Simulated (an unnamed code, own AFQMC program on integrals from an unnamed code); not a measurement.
# C2H5S+ (singlet): AFQMC on the coupled-cluster ladder as a vertical ion, def2-TZVP

Aim: compute C2H5S+ (singlet) with auxiliary-field quantum Monte Carlo on the same integrals as coupled cluster, and set the energies side by side.

Program: unnamed code, Gaussian basis, and an in-house AFQMC program on its integrals; all values are calculated. Level of theory: def2-TZVP, frozen cores. These are calculated values, not measurements.

To be run: PBE (unrestricted); CCSD(T) on RHF; CCSD(T) on RHF; r2SCAN (unrestricted); CCSD(T) on RHF; PBE0 (unrestricted); B3LYP (unrestricted); wB97M-V (unrestricted); B2PLYP (unrestricted); Phaseless AFQMC, CISD trial on RHF; UHF; CCSD(T) on UHF; Phaseless AFQMC, CISD trial on UHF.

1 further run of the same task is left out (it didn't finish).

### Step 1. The system

The geometry is that of the parent species, a PBE0/def2-SVP stationary point (not a proven minimum); the ion is not relaxed.

8 atoms, charge 1, spin multiplicity 1.

Atoms are counted from 1 here; the program's logs count them from 0.

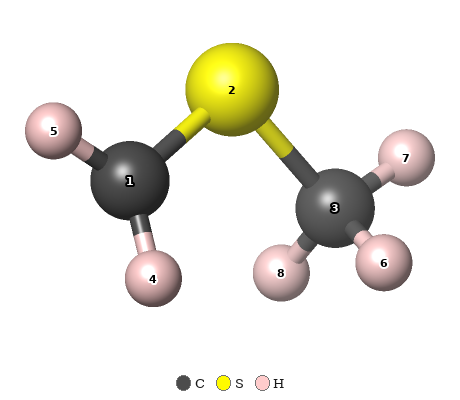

The geometry (carbon dark grey, sulfur yellow, hydrogen pink); atoms are numbered from 1 in the order of the file.

Coordinates:

```xyz
8
C2H5S
C    -0.78273    1.09989   -0.71141
S     0.84535    0.63067   -0.47356
C     0.65616   -0.88397    0.48652
H    -1.58459    0.69079   -0.09307
H    -0.95195    1.99025   -1.31822
H     0.13148   -0.68500    1.43274
H     1.66626   -1.25296    0.71015
H     0.11203   -1.64676   -0.08885
```

### Step 2. PBE (unrestricted)

in.yaml

```yaml
crystal:
  periodic: [false, false, false]
  atoms:
    - {symbol: C, position_ang: [-0.782728, 1.099894, -0.711409]}
    - {symbol: S, position_ang: [0.845345, 0.630672, -0.473561]}
    - {symbol: C, position_ang: [0.656159, -0.883973, 0.486525]}
    - {symbol: H, position_ang: [-1.584590, 0.690788, -0.093068]}
    - {symbol: H, position_ang: [-0.951949, 1.990246, -1.318225]}
    - {symbol: H, position_ang: [0.131475, -0.685001, 1.432737]}
    - {symbol: H, position_ang: [1.666258, -1.252963, 0.710151]}
    - {symbol: H, position_ang: [0.112031, -1.646762, -0.088850]}
basis:
  gaussian: {orbitals: def2-TZVP}
total_charge: 1
magnetization: {spin_polarized: true, initial_magnetization: 0}
hamiltonian: {xc: {name: PBE}}
output: {orbitals: {seedname: orbitals}}
```

Started as:

```bash
$ dft run in.yaml --threads 1 --pin off --events-out ev --progress --plain --max-ram 5632MiB --backend cpu
```

The log of the run:

```text
Functional definition: PBE
  name "PBE"
  cite "Perdew, Burke & Ernzerhof, Phys. Rev. Lett. 77, 3865 (1996) doi:10.1103/PhysRevLett.77.3865"
  parent pbe
  parameter kappa = 0.804
  parameter beta = 0.06672455060314922
  exchange = pbe_x(kappa = kappa, mu = beta*pi^2/3)
  correlation = pbe_c(beta = beta)
841 factors; their error is unknown
mean field evaluation 1: about -12955.5685 eV, gradient 6.7e1 eV
mean field evaluation 2: about -12918.8715 eV, gradient 9.7e1 eV
mean field evaluation 4: about -12973.2085 eV, gradient 2.1e1 eV
mean field evaluation 8: about -12975.8041 eV, gradient 6.6e-2 eV
mean field evaluation 16: about -12975.7731 eV, gradient 1.6e-4 eV
mean field -12975.77306325 eV, -476.8508647797 hartree, gradient 3.5e-5 eV, S^2 0.000000; 1 other end points of the search recorded, 0 dependent functions left out
reference -12975.77309785 eV, -476.8508660509 hartree; 16, 16 occupied and 113, 113 virtual orbitals, 841 factors
Total energy: -12975.77309785 eV, -476.8508660509 hartree
```

Wall time 2.7 s (1 thread of AMD EPYC 7R13 (Zen 3), shared host); peak memory 2.3 GiB.

From the report: ⟨S²⟩ of the determinant 0.000 (pure singlet: 0.00).

### Step 3. CCSD(T) on RHF

in.yaml, as its differences from that of step 2:

```diff
@@ -14,4 +14,3 @@
 total_charge: 1
-magnetization: {spin_polarized: true, initial_magnetization: 0}
-hamiltonian: {xc: {name: PBE}}
-output: {orbitals: {seedname: orbitals}}
+magnetization: {spin_polarized: false}
+correlation: {method: ccsd_t, electrons: outside_noble_gas, hamiltonian_folder: ham}
```

Started as:

```bash
$ dft run in.yaml --threads 1 --pin off --events-out ev --progress --plain --max-ram 16896MiB --backend cuda --devices 0, --max-vram 18GiB
```

The log of the run:

```text
Functional definition: HF
  name "HF"
  cite "Fock, Z. Phys. 61, 126 (1930) doi:10.1007/BF01340294"
  parent pbe
  exchange = exact_x
  correlation = 0
866 factors; integrals over basis functions are off by at most 1.3e-3 eV
mean field evaluation 1: about -12947.6488 eV, gradient 3.1e1 eV
mean field evaluation 2: about -12947.6543 eV, gradient 3.1e1 eV
mean field evaluation 4: about -12950.2455 eV, gradient 3.0e0 eV
mean field evaluation 8: about -12950.2976 eV, gradient 2.6e-1 eV
mean field evaluation 16: about -12947.6493 eV, gradient 3.1e1 eV
mean field -12950.29834132 eV, -475.9146860161 hartree, gradient 2.3e-6 eV, S^2 0.000000; 1 other end points of the search recorded, 0 dependent functions left out; unrestricted orbitals would lower it
mean field evaluation 32: about -12950.2159 eV, gradient 7.7e0 eV
7 core orbitals not correlated: weight in the atoms' cores, before any rotation towards them, 1.000 or more for the frozen orbitals, at most 0.000 for the correlated occupied ones
reference -12950.29834132 eV, -475.9146860161 hartree; 9, 9 occupied and 113, 113 virtual orbitals, 866 factors
second order -13.21366110 eV of doubles, -0.00000000 eV of singles
cycle   1  -13.82163042 eV  change   -6.1e-1 eV  update   1.1e-1
cycle   2  -14.25411110 eV  change   -4.3e-1 eV  update   3.6e-2
cycle   3  -14.39322526 eV  change   -1.4e-1 eV  update   2.8e-2
cycle   4  -14.38654306 eV  change    6.7e-3 eV  update   1.1e-2
cycle   5  -14.38577954 eV  change    7.6e-4 eV  update   5.2e-3
cycle   6  -14.38581140 eV  change   -3.2e-5 eV  update   1.3e-3
cycle   7  -14.38561687 eV  change    1.9e-4 eV  update   5.2e-4
cycle   8  -14.38568674 eV  change   -7.0e-5 eV  update   2.2e-4
cycle   9  -14.38569661 eV  change   -9.9e-6 eV  update   9.9e-5
cycle  10  -14.38564833 eV  change    4.8e-5 eV  update   4.6e-5
cycle  11  -14.38567329 eV  change   -2.5e-5 eV  update   1.9e-5
cycle  12  -14.38568444 eV  change   -1.1e-5 eV  update   7.0e-6
perturbative correction -0.70220821 eV, -0.0258056757 hartree
Total energy: -12965.38623397 eV, -476.4691558439 hartree
```

It took 4.2 s on 1 × NVIDIA H100 80GB HBM3 with 1 thread of AMD EPYC 7R13 (Zen 3), shared host; peak host memory 2.3 GiB.

From the report: correlation -15.0879 eV; T1 0.025; largest double amplitude 0.13.

This run also writes the integrals to the folder ham.

### Step 4. CCSD(T) on RHF

in.yaml, as its differences from that of step 3:

```diff
@@ -12,5 +12,5 @@
 basis:
-  gaussian: {orbitals: def2-TZVP}
+  gaussian: {orbitals: def2-TZVPP}
 total_charge: 1
 magnetization: {spin_polarized: false}
-correlation: {method: ccsd_t, electrons: outside_noble_gas, hamiltonian_folder: ham}
+correlation: {method: ccsd_t, electrons: outside_noble_gas}
```

Launched as before.

The log of the run:

```text
Functional definition: HF
  name "HF"
  cite "Fock, Z. Phys. 61, 126 (1930) doi:10.1007/BF01340294"
  parent pbe
  exchange = exact_x
  correlation = 0
1000 factors; integrals over basis functions are off by at most 1.1e-3 eV
mean field evaluation 1: about -12947.6912 eV, gradient 3.1e1 eV
mean field evaluation 2: about -12947.6978 eV, gradient 3.1e1 eV
mean field evaluation 4: about -12950.2956 eV, gradient 3.0e0 eV
mean field evaluation 8: about -12950.3480 eV, gradient 2.7e-1 eV
mean field evaluation 16: about -12947.6917 eV, gradient 3.1e1 eV
mean field -12950.34884690 eV, -475.9165420618 hartree, gradient 2.0e-6 eV, S^2 0.000000; 1 other end points of the search recorded, 0 dependent functions left out; unrestricted orbitals would lower it
mean field evaluation 32: about -12950.2962 eV, gradient 8.3e0 eV
7 core orbitals not correlated: weight in the atoms' cores, before any rotation towards them, 1.000 or more for the frozen orbitals, at most 0.000 for the correlated occupied ones
reference -12950.34884690 eV, -475.9165420618 hartree; 9, 9 occupied and 158, 158 virtual orbitals, 1000 factors
second order -13.63546225 eV of doubles, -0.00000000 eV of singles
cycle   1  -14.18356181 eV  change   -5.5e-1 eV  update   1.1e-1
cycle   2  -14.61121084 eV  change   -4.3e-1 eV  update   3.6e-2
cycle   3  -14.75129712 eV  change   -1.4e-1 eV  update   2.8e-2
cycle   4  -14.74267401 eV  change    8.6e-3 eV  update   1.1e-2
cycle   5  -14.74196886 eV  change    7.1e-4 eV  update   5.3e-3
cycle   6  -14.74236279 eV  change   -3.9e-4 eV  update   1.3e-3
cycle   7  -14.74212742 eV  change    2.4e-4 eV  update   5.3e-4
cycle   8  -14.74215367 eV  change   -2.6e-5 eV  update   2.2e-4
cycle   9  -14.74218911 eV  change   -3.5e-5 eV  update   1.0e-4
cycle  10  -14.74213627 eV  change    5.3e-5 eV  update   4.6e-5
cycle  11  -14.74216041 eV  change   -2.4e-5 eV  update   2.0e-5
cycle  12  -14.74217194 eV  change   -1.2e-5 eV  update   6.9e-6
perturbative correction -0.72408912 eV, -0.0266097843 hartree
Total energy: -12965.81510795 eV, -476.4849166722 hartree
```

It took 3.3 s on 1 × NVIDIA H100 80GB HBM3 with 1 thread of AMD EPYC 7R13 (Zen 3), shared host; peak host memory 2.3 GiB.

From the report: correlation -15.4663 eV; T1 0.025; largest double amplitude 0.13.

### Step 5. r2SCAN (unrestricted)

in.yaml, as its differences from that of step 4:

```diff
@@ -12,5 +12,5 @@
 basis:
-  gaussian: {orbitals: def2-TZVPP}
+  gaussian: {orbitals: def2-TZVP}
 total_charge: 1
-magnetization: {spin_polarized: false}
-correlation: {method: ccsd_t, electrons: outside_noble_gas}
+magnetization: {spin_polarized: true, initial_magnetization: 0}
+hamiltonian: {xc: {name: r2SCAN}}
```

Started as:

```bash
$ dft run in.yaml --threads 1 --pin off --events-out ev --progress --plain --max-ram 5632MiB --backend cpu
```

The log of the run:

```text
Functional definition: r2SCAN
  name "r2SCAN"
  cite "Furness, Kaplan, Ning, Perdew & Sun, J. Phys. Chem. Lett. 11, 8208 (2020) doi:10.1021/acs.jpclett.0c02405"
  cite "Furness, Kaplan, Ning, Perdew & Sun, J. Phys. Chem. Lett. 11, 9248 (2020) doi:10.1021/acs.jpclett.0c03077"
  parent r2scan
  parameter k0 = 0.174
  parameter k1 = 0.065
  parameter a1 = 4.9479
  exchange = r2scan_x(k0 = k0, k1 = k1, a1 = a1)
  correlation = r2scan_c
841 factors; their error is unknown
mean field evaluation 1: about -12965.5309 eV, gradient 5.8e1 eV
mean field evaluation 2: about -12942.3926 eV, gradient 8.1e1 eV
mean field evaluation 4: about -12979.8493 eV, gradient 1.5e1 eV
mean field evaluation 8: about -12981.2646 eV, gradient 2.1e-1 eV
mean field evaluation 16: about -12981.2361 eV, gradient 1.6e-4 eV
mean field -12981.23608419 eV, -477.0516270961 hartree, gradient 1.7e-6 eV, S^2 0.000000; 1 other end points of the search recorded, 0 dependent functions left out
reference -12981.23609562 eV, -477.0516275162 hartree; 16, 16 occupied and 113, 113 virtual orbitals, 841 factors
Total energy: -12981.23609562 eV, -477.0516275162 hartree
```

Run time: 12 s. Hardware: 1 thread of AMD EPYC 7R13 (Zen 3), shared host; peak memory 2.3 GiB.

From the report: ⟨S²⟩ of the determinant 0.000 (pure singlet: 0.00).

### Step 6. CCSD(T) on RHF

in.yaml, as its differences from that of step 5:

```diff
@@ -12,5 +12,5 @@
 basis:
-  gaussian: {orbitals: def2-TZVP}
+  gaussian: {orbitals: "def2-QZVPP.json"}
 total_charge: 1
-magnetization: {spin_polarized: true, initial_magnetization: 0}
-hamiltonian: {xc: {name: r2SCAN}}
+magnetization: {spin_polarized: false}
+correlation: {method: ccsd_t, electrons: outside_noble_gas}
```

Started as:

```bash
$ dft run in.yaml --threads 1 --pin off --events-out ev --progress --plain --max-ram 16896MiB --backend cuda --devices 0, --max-vram 18GiB
```

The log of the run:

```text
Functional definition: HF
  name "HF"
  cite "Fock, Z. Phys. 61, 126 (1930) doi:10.1007/BF01340294"
  parent pbe
  exchange = exact_x
  correlation = 0
1974 factors; integrals over basis functions are off by at most 8.3e-4 eV
mean field evaluation 1: about -12947.8131 eV, gradient 3.3e1 eV
mean field evaluation 2: about -12947.8157 eV, gradient 3.3e1 eV
mean field evaluation 4: about -12950.7019 eV, gradient 3.1e0 eV
mean field evaluation 8: about -12950.7581 eV, gradient 2.9e-1 eV
mean field evaluation 16: about -12947.8137 eV, gradient 3.3e1 eV
mean field -12950.75901666 eV, -475.9316155224 hartree, gradient 2.0e-6 eV, S^2 0.000000; 1 other end points of the search recorded, 0 dependent functions left out; unrestricted orbitals would lower it
mean field evaluation 32: about -12950.6653 eV, gradient 6.5e0 eV
7 core orbitals not correlated: weight in the atoms' cores, before any rotation towards them, 1.000 or more for the frozen orbitals, at most 0.000 for the correlated occupied ones
reference -12950.75901666 eV, -475.9316155224 hartree; 9, 9 occupied and 318, 318 virtual orbitals, 1974 factors
second order -14.58605733 eV of doubles, -0.00000000 eV of singles
cycle   1  -14.95136265 eV  change   -3.7e-1 eV  update   1.1e-1
cycle   2  -15.38414752 eV  change   -4.3e-1 eV  update   3.7e-2
cycle   3  -15.52560820 eV  change   -1.4e-1 eV  update   2.8e-2
cycle   4  -15.51506893 eV  change    1.1e-2 eV  update   1.1e-2
cycle   5  -15.51409831 eV  change    9.7e-4 eV  update   5.6e-3
cycle   6  -15.51505065 eV  change   -9.5e-4 eV  update   1.4e-3
cycle   7  -15.51477132 eV  change    2.8e-4 eV  update   5.5e-4
cycle   8  -15.51473948 eV  change    3.2e-5 eV  update   2.2e-4
cycle   9  -15.51482844 eV  change   -8.9e-5 eV  update   1.0e-4
cycle  10  -15.51475835 eV  change    7.0e-5 eV  update   4.8e-5
cycle  11  -15.51478082 eV  change   -2.2e-5 eV  update   2.1e-5
cycle  12  -15.51479420 eV  change   -1.3e-5 eV  update   7.3e-6
perturbative correction -0.79251753 eV, -0.0291244819 hartree
Total energy: -12967.06632839 eV, -476.5308981751 hartree
```

Wall time 10 s (1 × NVIDIA H100 80GB HBM3 with 1 thread of AMD EPYC 7R13 (Zen 3), shared host); peak host memory 2.3 GiB.

From the report: correlation -16.3073 eV; T1 0.024; largest double amplitude 0.12.

### Step 7. PBE0 (unrestricted)

in.yaml, as its differences from that of step 6:

```diff
@@ -12,5 +12,6 @@
 basis:
-  gaussian: {orbitals: "def2-QZVPP.json"}
+  gaussian: {orbitals: def2-TZVP}
 total_charge: 1
-magnetization: {spin_polarized: false}
-correlation: {method: ccsd_t, electrons: outside_noble_gas}
+magnetization: {spin_polarized: true, initial_magnetization: 0}
+hamiltonian: {xc: {name: PBE0}}
+output: {orbitals: {seedname: orbitals}}
```

Started as:

```bash
$ dft run in.yaml --threads 1 --pin off --events-out ev --progress --plain --max-ram 5632MiB --backend cpu
```

The log of the run:

```text
Functional definition: PBE0
  name "PBE0"
  cite "Adamo & Barone, J. Chem. Phys. 110, 6158 (1999) doi:10.1063/1.478522"
  cite "Perdew, Burke & Ernzerhof, Phys. Rev. Lett. 77, 3865 (1996) doi:10.1103/PhysRevLett.77.3865"
  parent pbe
  parameter a = 0.25
  parameter kappa = 0.804
  parameter beta = 0.06672455060314922
  exchange = (1 - a)*pbe_x(kappa = kappa, mu = beta*pi^2/3) + a*exact_x
  correlation = pbe_c(beta = beta)
851 factors; their error is unknown
mean field evaluation 1: about -12965.9844 eV, gradient 4.9e1 eV
mean field evaluation 2: about -12956.7934 eV, gradient 6.1e1 eV
mean field evaluation 4: about -12976.5648 eV, gradient 7.0e0 eV
mean field evaluation 8: about -12976.8233 eV, gradient 9.3e-2 eV
mean field evaluation 16: about -12976.8328 eV, gradient 1.6e-5 eV
mean field -12976.83282525 eV, -476.8898103148 hartree, gradient 1.6e-5 eV, S^2 0.000000; 1 other end points of the search recorded, 0 dependent functions left out
reference -12976.83285124 eV, -476.8898112699 hartree; 16, 16 occupied and 113, 113 virtual orbitals, 851 factors
Total energy: -12976.83285124 eV, -476.8898112699 hartree
```

Run time: 3.8 s. Hardware: 1 thread of AMD EPYC 7R13 (Zen 3), shared host; peak memory 2.3 GiB.

From the report: ⟨S²⟩ of the determinant 0.000 (pure singlet: 0.00).

### Step 8. B3LYP (unrestricted)

in.yaml, as its differences from that of step 7:

```diff
@@ -15,3 +15,2 @@
 magnetization: {spin_polarized: true, initial_magnetization: 0}
-hamiltonian: {xc: {name: PBE0}}
-output: {orbitals: {seedname: orbitals}}
+hamiltonian: {xc: {name: B3LYP}}
```

The command is unchanged.

The log of the run:

```text
Functional definition: B3LYP
  name "B3LYP"
  cite "Stephens, Devlin, Chabalowski & Frisch, J. Phys. Chem. 98, 11623 (1994) doi:10.1021/j100096a001"
  cite "Becke, Phys. Rev. A 38, 3098 (1988) doi:10.1103/PhysRevA.38.3098"
  cite "Lee, Yang & Parr, Phys. Rev. B 37, 785 (1988) doi:10.1103/PhysRevB.37.785"
  cite "Vosko, Wilk & Nusair, Can. J. Phys. 58, 1200 (1980) doi:10.1139/p80-159"
  parameter a0 = 0.2
  parameter ax = 0.72
  parameter ac = 0.81
  exchange = (1 - a0 - ax)*slater_x + ax*b88_x + a0*exact_x
  correlation = (1 - ac)*vwn_rpa_c + ac*lyp_c
851 factors; their error is unknown
mean field evaluation 1: about -12970.3034 eV, gradient 5.5e1 eV
mean field evaluation 2: about -12955.6097 eV, gradient 7.1e1 eV
mean field evaluation 4: about -12983.4694 eV, gradient 1.0e1 eV
mean field evaluation 8: about -12984.0048 eV, gradient 1.2e-1 eV
mean field evaluation 16: about -12984.0053 eV, gradient 1.3e-4 eV
mean field -12984.00534235 eV, -477.1533954563 hartree, gradient 2.6e-5 eV, S^2 0.000000; 1 other end points of the search recorded, 0 dependent functions left out
reference -12984.00556773 eV, -477.1534037388 hartree; 16, 16 occupied and 113, 113 virtual orbitals, 851 factors
Total energy: -12984.00556773 eV, -477.1534037388 hartree
```

Wall time 3.7 s (1 thread of AMD EPYC 7R13 (Zen 3), shared host); peak memory 2.3 GiB.

From the report: ⟨S²⟩ of the determinant 0.000 (pure singlet: 0.00).

### Step 9. wB97M-V (unrestricted)

in.yaml, as its differences from that of step 8:

```diff
@@ -15,2 +15,3 @@
 magnetization: {spin_polarized: true, initial_magnetization: 0}
-hamiltonian: {xc: {name: B3LYP}}
+hamiltonian: {xc: {name: wB97M-V}}
+output: {orbitals: {seedname: orbitals}}
```

The command is unchanged.

The log of the run:

```text
Functional definition: wB97M-V
  name "wB97M-V"
  cite "Mardirossian & Head-Gordon, J. Chem. Phys. 144, 214110 (2016) doi:10.1063/1.4952647"
  cite "Becke, J. Chem. Phys. 107, 8554 (1997) doi:10.1063/1.475007"
  cite "Vydrov & Van Voorhis, J. Chem. Phys. 133, 244103 (2010) doi:10.1063/1.3521275"
  # Of w^i u^j: cxij and so on, Table III.
  parameter omega = 0.3/bohr
  parameter cx = 0.15
  parameter cx01 = 1.007
  parameter cx10 = 0.259
  parameter css00 = 0.443
  parameter css04 = -1.437
  parameter css10 = -4.535
  parameter css20 = -3.390
  parameter css43 = 4.278
  parameter cos00 = 1.000
  parameter cos10 = 1.358
  parameter cos20 = 2.924
  parameter cos21 = -8.812
  parameter cos60 = -1.390
  parameter cos61 = 9.142
  parameter b = 6.0
  parameter c = 0.01
  gx(w, u) = 1 - cx + cx01*u + cx10*w
  gss(w, u) = css00 + css04*u^4 + css10*w + css20*w^2 + css43*w^4*u^3
  gos(w, u) = cos00 + cos10*w + (cos20 + cos21*u)*w^2 + (cos60 + cos61*u)*w^6
  exchange = spin_sum(e_x_unif_sr(omega)*gx(b97_w, b97_u_x)) + cx*exact_x_sr(omega) + exact_x_lr(omega)
  correlation = spin_sum(e_c_pw_mod_same_spin*gss(b97_w, b97_u_same))
      + integral(e_c_pw_mod_opposite_spin*gos(b97_w_opposite, b97_u_opposite)) + vv10(b, c)
844 factors; their error is unknown
228 factors; integrals over basis functions are off by at most 1.1e-5 eV
mean field evaluation 1: about -12976.5355 eV, gradient 3.3e1 eV
mean field evaluation 2: about -12978.1003 eV, gradient 2.7e1 eV
mean field evaluation 4: about -12981.3596 eV, gradient 1.5e0 eV
mean field evaluation 8: about -12981.3800 eV, gradient 4.1e-2 eV
mean field evaluation 16: about -12981.3733 eV, gradient 1.5e-4 eV
mean field -12981.37332482 eV, -477.0566705963 hartree, gradient 6.0e-5 eV, S^2 0.000000; 1 other end points of the search recorded, 0 dependent functions left out
reference -12981.37336532 eV, -477.0566720846 hartree; 16, 16 occupied and 113, 113 virtual orbitals, 844 factors
Total energy: -12981.37336532 eV, -477.0566720846 hartree
```

Wall time 12 s (1 thread of AMD EPYC 7R13 (Zen 3), shared host); peak memory 2.3 GiB.

From the report: ⟨S²⟩ of the determinant 0.000 (pure singlet: 0.00).

### Step 10. B2PLYP (unrestricted)

in.yaml, as its differences from that of step 9:

```diff
@@ -15,3 +15,3 @@
 magnetization: {spin_polarized: true, initial_magnetization: 0}
-hamiltonian: {xc: {name: wB97M-V}}
-output: {orbitals: {seedname: orbitals}}
+hamiltonian: {xc: {name: B2PLYP}}
+correlation: {electrons: outside_noble_gas}
```

The command is unchanged.

The log of the run:

```text
Functional definition: B2PLYP
  name "B2PLYP"
  cite "Grimme, J. Chem. Phys. 124, 034108 (2006) doi:10.1063/1.2148954"
  cite "Becke, Phys. Rev. A 38, 3098 (1988) doi:10.1103/PhysRevA.38.3098"
  cite "Lee, Yang & Parr, Phys. Rev. B 37, 785 (1988) doi:10.1103/PhysRevB.37.785"
  parameter a = 0.53
  parameter c = 0.27
  exchange = (1 - a)*b88_x + a*exact_x
  correlation = (1 - c)*lyp_c + c*(mp2_os + mp2_ss)
866 factors; integrals over basis functions are off by at most 1.3e-3 eV
mean field evaluation 1: about -12967.0446 eV, gradient 3.7e1 eV
mean field evaluation 2: about -12967.1733 eV, gradient 3.7e1 eV
mean field evaluation 4: about -12973.0987 eV, gradient 5.8e0 eV
mean field evaluation 8: about -12973.2752 eV, gradient 5.0e-1 eV
mean field evaluation 16: about -12973.2770 eV, gradient 1.3e-4 eV
mean field evaluation 32: about -12973.2351 eV, gradient 4.8e-1 eV
mean field -12973.27703650 eV, -476.7591374882 hartree, gradient 5.2e-6 eV, S^2 0.000000; 2 other end points of the search recorded, 0 dependent functions left out
7 core orbitals not correlated: weight in the atoms' cores, before any rotation towards them, 1.000 or more for the frozen orbitals, at most 0.000 for the correlated occupied ones
reference -12973.27717906 eV, -476.7591427273 hartree; 9, 9 occupied and 113, 113 virtual orbitals, 866 factors
second order -16.52380688 eV of doubles, -0.00000000 eV of singles
Total energy: -12977.73860692 eV, -476.9230971770 hartree
```

Wall time 9.5 s (1 thread of AMD EPYC 7R13 (Zen 3), shared host); peak memory 2.3 GiB.

From the report: ⟨S²⟩ of the determinant 0.000 (pure singlet: 0.00).

(Part 1 of 2 ends here.)
